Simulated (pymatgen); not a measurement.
# The Debye–Waller factor in a powder pattern: MnIn₂S₄

MnIn₂S₄ (space group Fd3̄m, No. 227), a = 10.710 Å. The lines were computed for Cu Kα radiation (1.5418 Å) by kinematic theory, once with the atoms at rest and then with B factors that average 0.48 Å², 0.95 Å² and 1.91 Å². Each pattern is scaled to its strongest line; the right panel compares each line with its height for atoms at rest, relative to the line at the lowest angle.

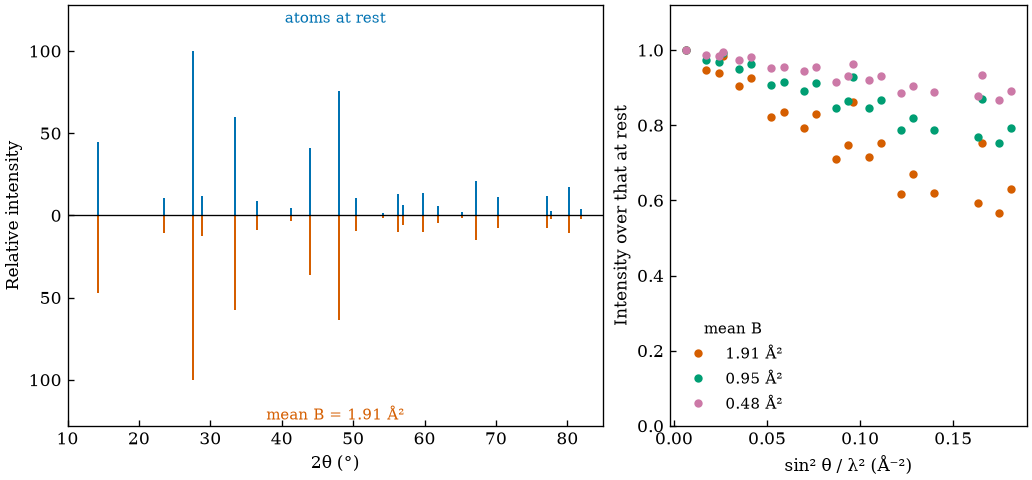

Thermal motion leaves every line where it is and weakens it by exp(−2B sin² θ/λ²), the more the higher the angle. (911) at 81.96°, the line at the highest angle that all runs share, keeps 63 % of its intensity when B averages 1.91 Å², measured against (111) at 14.32°. The formula with that mean B gives 51 %. The difference comes from the atoms' unlike B factors, which weigh differently in each line.

Measured cost of the runs behind these results (pymatgen, X-ray powder pattern, MnIn2S4): 4 runs, 1.5 s each, on 1 thread of Arm Neoverse V1, shared host.
